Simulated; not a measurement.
# Electron–phonon coupling in Li

Lithium (Li), cubic, space group Im3̄m (No. 229); a = 3.434 Å. Computed with PBE: phonons by linear response on 6 × 6 × 6 wavevectors and couplings interpolated to a 40 × 40 × 40 mesh, at the computed lattice constants.

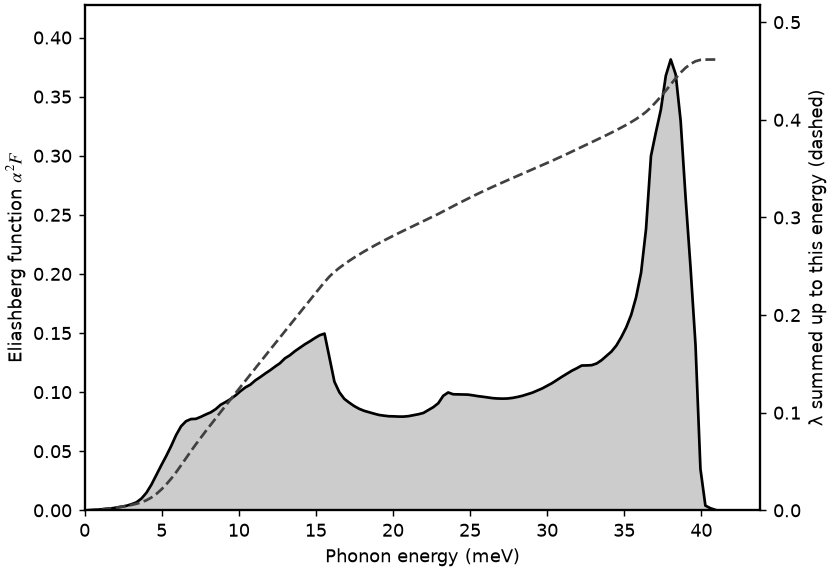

α²F counts the phonons at each energy, weighted by how strongly they scatter electrons at the Fermi level; λ is twice the integral of α²F(ω)/ω. The dashed line ends at λ = 0.46. Half of it comes from phonons under 15.4 meV, although α²F peaks at 38.0 meV: each phonon counts with one over its energy. The logarithmic mean of the phonon energies, weighted by the coupling, is 15.2 meV. With μ* = 0.1 for the Coulomb repulsion the Allen–Dynes formula turns these numbers into a superconducting transition near 2 K, an estimate that depends strongly on λ and μ*. The density of states at the Fermi level is 0.24 per eV, spin and cell.

The run (DFPT phonons and electron-phonon coupling, PBE, Li, 1 atom, k-mesh 24×24×24, cutoff 420 eV, q-mesh 6×6×6, dense mesh 40×40×40) took 1.8 min on 1 × NVIDIA GB200 (shared by up to 2 runs) with 16 threads of Arm Neoverse V2, shared host.
